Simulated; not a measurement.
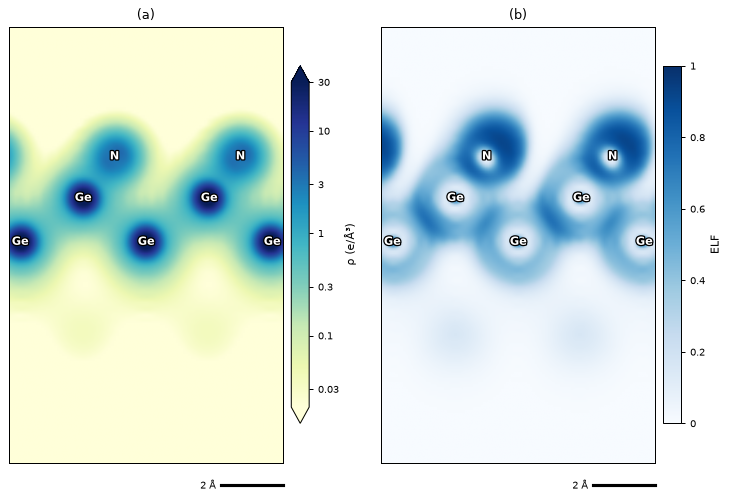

Ge4N (slab). (a) valence pseudo-density; (b) ELF on the (100) plane of the calculation cell, a cut from vacuum to vacuum.

Not relaxed (largest force 1.2 eV/Å); computed without spin polarisation; PAW files of the earlier set (soft_1).

Theory: DFT PBE, scalar-relativistic, plane waves, PAW.

Core electrons are frozen (PAW), and the valence fields are smoothed inside the atomic spheres.

```cif
data_structure
_symmetry_space_group_name_H-M 'P 1'
_symmetry_Int_Tables_number 1
_cell_length_a 4.0741
_cell_length_b 4.0741
_cell_length_c 19.8558
_cell_angle_alpha 90.000
_cell_angle_beta 90.000
_cell_angle_gamma 90.000
_cell_volume 329.56
loop_
_atom_site_label
_atom_site_type_symbol
_atom_site_fract_x
_atom_site_fract_y
_atom_site_fract_z
_atom_site_occupancy
Ge1 Ge 0.00000 0.50000 0.20145 1
Ge2 Ge 0.00000 0.00000 0.27400 1
Ge3 Ge 0.50000 0.00000 0.34937 1
Ge4 Ge 0.50000 0.50000 0.42082 1
N1 N 0.50000 0.75000 0.48853 1
```

**Read the bonding off the picture.**

- Atoms in the plane: Ge and N.
- Ge–N (1.69 Å): ρ is about 1.3 e/Å³ halfway; the ELF peaks at about 0.80 in the valence shell of N, 0.6 Å from its nucleus, and is about 0.65 at the midpoint.
- Ge–Ge (2.48 Å): ρ at the midpoint is about 0.42 e/Å³; the ELF peaks at about 0.65 between the atoms.
- The density dies away to nearly zero in the vacuum.
- The ELF also peaks beside N, away from the bonds: lone-pair regions.
- The features right at Ge lie inside the PAW spheres, where the map follows smoothed inner orbitals and isn't to be read closely.

**Metal or insulator at this level of theory?**

It is metallic or semimetallic at this level of theory: no gap opens.

Run time: the PBE relaxation behind this (5 atoms in its input) took 22 s of wall time on 2 threads of Intel Xeon 6975P-C (Granite Rapids), with a peak memory of 0.61 GiB. The command was `dft run input.yaml --threads 2 --pin off --max-ram 6144MiB --backend cpu --events-out ev --progress --plain --runs-dir out`. The host was shared, and the program was a development build.
